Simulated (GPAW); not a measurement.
# A GW run on MoS2 in GPAW, with inputs changed

Aim: change inputs of a GW run on MoS2 and see what moves.

Method: PBE and many-body steps on it, plane waves, in GPAW 26.7.0.

The database entry behind the starting cell differs from later determinations by our own check (about 0.3 % long), so it need not match the best structure at ambient conditions.

## Step 1: Starting point

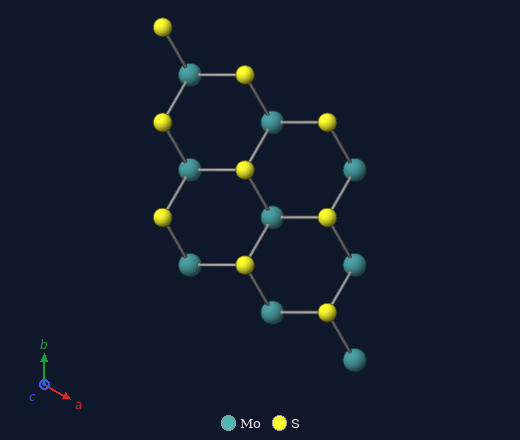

The starting structure, seen from above (molybdenum teal, sulfur yellow). 3×3×1 cells are drawn.

The cell holds 3 atoms: 1 Mo and 2 S. Its edges and angles: a = 3.169 Å, b = 3.169 Å, c = 14.100 Å, α = 90.0°, β = 90.0°, γ = 120.0°. It derives from MoS2. Vacuum lies along c.

Structure file:

```cif
data_structure
_symmetry_space_group_name_H-M 'P 1'
_symmetry_Int_Tables_number 1
_cell_length_a 3.1690
_cell_length_b 3.1690
_cell_length_c 14.1000
_cell_angle_alpha 90.000
_cell_angle_beta 90.000
_cell_angle_gamma 120.000
_cell_volume 122.63
loop_
_atom_site_label
_atom_site_type_symbol
_atom_site_fract_x
_atom_site_fract_y
_atom_site_fract_z
_atom_site_occupancy
Mo1 Mo 0.66667 0.33333 0.50000 1
S2 S 0.33333 0.66667 0.38900 1
S3 S 0.33333 0.66667 0.61100 1
```

## Step 2: Base

This step: GPAW 26.7.0; G0W0 on PBE, plane waves, PAW.

G0W0 replaces the xc potential by the self-energy, built once from these orbitals. Only a window of levels is corrected, while the sums run over the empty bands that the input names.

Input file run.py:

```python
import json
import numpy as np
from gpaw.mpi import world
from gpaw.response.g0w0 import G0W0

gw = G0W0('full.gpw',
    filename='gw',
    kpts=[0, 9],
    bands=(11, 15),
    ecut=24,
    nbands=32,
    truncation='2D',
    integrate_gamma='sphere',
    q0_correction=True,
    frequencies={'type': 'nonlinear', 'domega0': 0.15, 'omega2': 15.0},
    eta=0.1,
    nblocksmax=True)
gw.calculate()
res = {mode: {k: v for k, v in r.items() if k != 'sigma_eskwn'}
       for mode, r in gw.all_results.items()}

if world.rank == 0:
    with open('result.json', 'w') as f:
        json.dump(res, f, default=lambda x: x.tolist())
```

Started as:

```console
mpirun -n 4 gpaw python run.py
```

Numbers of over 12 decimals in the logs are rounded to 6 here.

Log:

```text
Using integrator: PointIntegrator
NonLinearFrequencyDescriptor(from 0.000 to 78.187 eV, 166 points)
Nonperiodic BCs:  [False False  True]
Using integrator: PointIntegrator
NonLinearFrequencyDescriptor(from 0.000 to 78.187 eV, 166 points)
Nonperiodic BCs:  [False False  True]
Applying analytical 2D correction to W:
    Evaluating Gamma point contribution to W on a 15x15x1 grid
  ___  _ _ _
 |   || | | |
 | | || | | |
 |__ ||_____|
 |___|

BZ k-points: Symmetries present (total): 12

  [... matrices ...]
144 k-points: 12 x 12 x 1 Monkhorst-Pack grid + [1/24,1/24,0.000000]
19 k-points in the irreducible part of the Brillouin zone
       k-points in crystal coordinates                weights
   0:    -0.00000000   -0.00000000    0.00000000          1/144
   1:     0.08333333   -0.00000000    0.00000000          6/144
   2:     0.16666667   -0.08333333    0.00000000          6/144
   3:     0.16666667   -0.00000000    0.00000000          6/144
   4:     0.25000000   -0.08333333    0.00000000         12/144
   5:     0.25000000   -0.00000000    0.00000000          6/144
   6:     0.33333333   -0.16666667    0.00000000          6/144
   7:     0.33333333   -0.08333333    0.00000000         12/144
   8:     0.33333333   -0.00000000    0.00000000          6/144
   9:     0.33333333    0.33333333    0.00000000          2/144
          ...
  18:     0.50000000    0.50000000    0.00000000          3/144

Distributing spins, k-points and bands (1 x 2 x 4) over 1 process
Number of blocks: 4

Quasi particle states:
k-points (IBZ indices): [0, 9]
Band range: (11, 15)
  [... matrices ...]
Computational parameters:
Plane wave cut-off: 24 eV
Number of bands: 32
Coulomb cutoff: 2D
Broadening: 0.1 eV

fxc modes: GW
Kernel: RPA
Using full-frequency real axis integration
Summing all q:

Calculating screened Coulomb potential
2D Coulomb truncation
NonLinearFrequencyDescriptor(from 0.000 to 78.187 eV, 166 points)
Removing empty qpoint cache files...

Calculating chi0 body with:
    Ground state adapter containing:
    Number of spins: 1
    Number of kpoints: 144
    Number of irreducible kpoints: 19
    Number of completely occupied states: 13
    Number of partially occupied states: 13
    Occupied states memory: 3.5546875 M / cpu

    Linear response parametrization:
    q_c: [-2.0816681711721685e-17, -2.0816681711721685e-17, 0.0]
    Number of frequency points: 166
    Planewave cutoff: 24.0
    Number of bands: 32
    Number of planewaves: 41
    Broadening (eta): 0.1
    comm.size: 4
    kncomm.size: 1
    blockcomm.size: 4

    Memory estimate of potentially large arrays:
        chi0_wGG: 1.064476 M / cpu
Integrating chi0 body.

Symmetries of q_c:
    Direct symmetries (Uq -> q): 12
    Indirect symmetries (TUq -> q): 12
In total 24 allowed symmetries.

  [... matrices ...]
19 groups of equivalent kpoints. 86.805556% reduction.

Integral kind: spectral function
Integrating chi0 head and wings.

Symmetries of q_c:
    Direct symmetries (Uq -> q): 12
    Indirect symmetries (TUq -> q): 12
In total 24 allowed symmetries.

  [... matrices ...]
19 groups of equivalent kpoints. 86.805556% reduction.

Integral kind: spectral function wings

Calculating chi0 body with:
    Ground state adapter containing:
    Number of spins: 1
    Number of kpoints: 144
    Number of irreducible kpoints: 19
    Number of completely occupied states: 13
    Number of partially occupied states: 13
[... the further q-points ...]

Results:
f:      Occupation numbers
eps:     KS-eigenvalues [eV]
vxc:     KS vxc [eV]
exx:     Exact exchange [eV]
sigma:   Self-energies [eV]
dsigma:  Self-energy derivatives
Z:       Renormalization factors
qp:      QP-energies [eV]

k-point 0 (0): (-0.000, -0.000, 0.000)                GW
band       f     eps     vxc     exx   sigma  dsigma       Z      qp
                                                                   GW
  11   1.000  -1.519 -18.616 -20.189   2.517  -0.352   0.740  -0.820
  12   1.000  -0.106 -17.673 -18.636   1.875  -0.355   0.738   0.568
  13   0.000   2.726 -18.510 -13.743  -2.334  -0.348   0.742   4.531
  14   0.000   2.726 -18.510 -13.743  -2.334  -0.348   0.742   4.531

k-point 1 (9): (0.333, 0.333, 0.000)                GW
band       f     eps     vxc     exx   sigma  dsigma       Z      qp
                                                                   GW
  11   1.000  -2.218 -16.851 -19.865   3.429  -0.423   0.703  -1.926
  12   1.000  -0.075 -18.918 -19.228   1.529  -0.345   0.744   0.832
  13   0.000   1.634 -20.630 -16.291  -1.839  -0.360   0.735   3.473
  14   0.000   2.973 -17.927 -12.746  -2.802  -0.356   0.738   4.728
```

Elapsed: 66 s, on 4 MPI ranks of Arm Neoverse V2, shared host; peak memory 2.1 GiB; 4.4 min of CPU time.

This step gave:

```yaml
g0w0_gap_on_the_points_computed: 2.641 eV
least_direct_g0w0_gap_on_the_computed_points: 2.641 eV
z_at_the_valence_top: 0.7436
z_at_the_conduction_bottom: 0.7352
starting_gap_on_the_mesh: 1.709 eV
k_of_the_valence_top: 0.3333, 0.3333, 0
k_of_the_conduction_bottom: 0.3333, 0.3333, 0
```

The gap on the mesh goes from 1.71 eV to 2.64 eV, a correction of +0.93 eV.

## Step 3: More bands than the file holds

run.py, as its differences from that of step 2:

```diff
@@ -9,4 +9,4 @@
     bands=(11, 15),
-    ecut=24,
-    nbands=32,
+    ecut=32,
+    nbands=627,
     truncation='2D',
```

Started as:

```console
mpirun -n 4 gpaw python run.py
```

Log:

```text

--- the script ended with ---
AssertionError: (627, 209)
```

Run time: 12 s. Hardware: 4 MPI ranks; peak memory 0.76 GiB.

The run stopped with an error after 12 s.

The fault put into this input: more bands than the file holds.

## Step 4: Side by side

Times are wall times on 4 MPI ranks of Arm Neoverse V2, shared host, good to a factor of about two.

```csv
run,mesh,bands,screening cutoff (eV),DFT gap (eV),gap on the mesh (eV),direct (eV),time
base,12×12×1,32,24,1.709,2.641,2.641,66 s
```

## Step 5: Outcome

| Quantity | Value |
| --- | --- |
| base | 2.641 eV |
| known limits | not at the basis limit; no spin-orbit coupling |

What this shows: Bands and cutoff are finite, so the gap is not at the basis limit. The miss can reach some tenths of an eV and take either sign; the mesh is an error of its own. These stock PAW sets were not made for GW. In the G0W0 run levels were corrected at 2 k points alone, so a gap called «on the mesh» is the least over those, and an edge elsewhere would be missed. Mesh or cutoff lie under what a gap needs, so these runs test behaviour and cost; their gaps are not to be quoted. The many-body steps are scalar-relativistic: spin-orbit coupling is not in them.

[Paths, hosts, dates, memory and timing lines, banners, echoed tables and standing remarks are left out of the program output.]

[Logs are printed without paths, hosts, clocks, repeated set-up lines and the standing remarks that a program may print on its own settings, such as how far it seeks lower states.]

[Runs of the session that timed out or met a known fault of the program may be left out.]

[Hosts, paths, dates, database ids (printed as entryN), source tags and the programs' standing remarks are cut or masked in the printed files.]
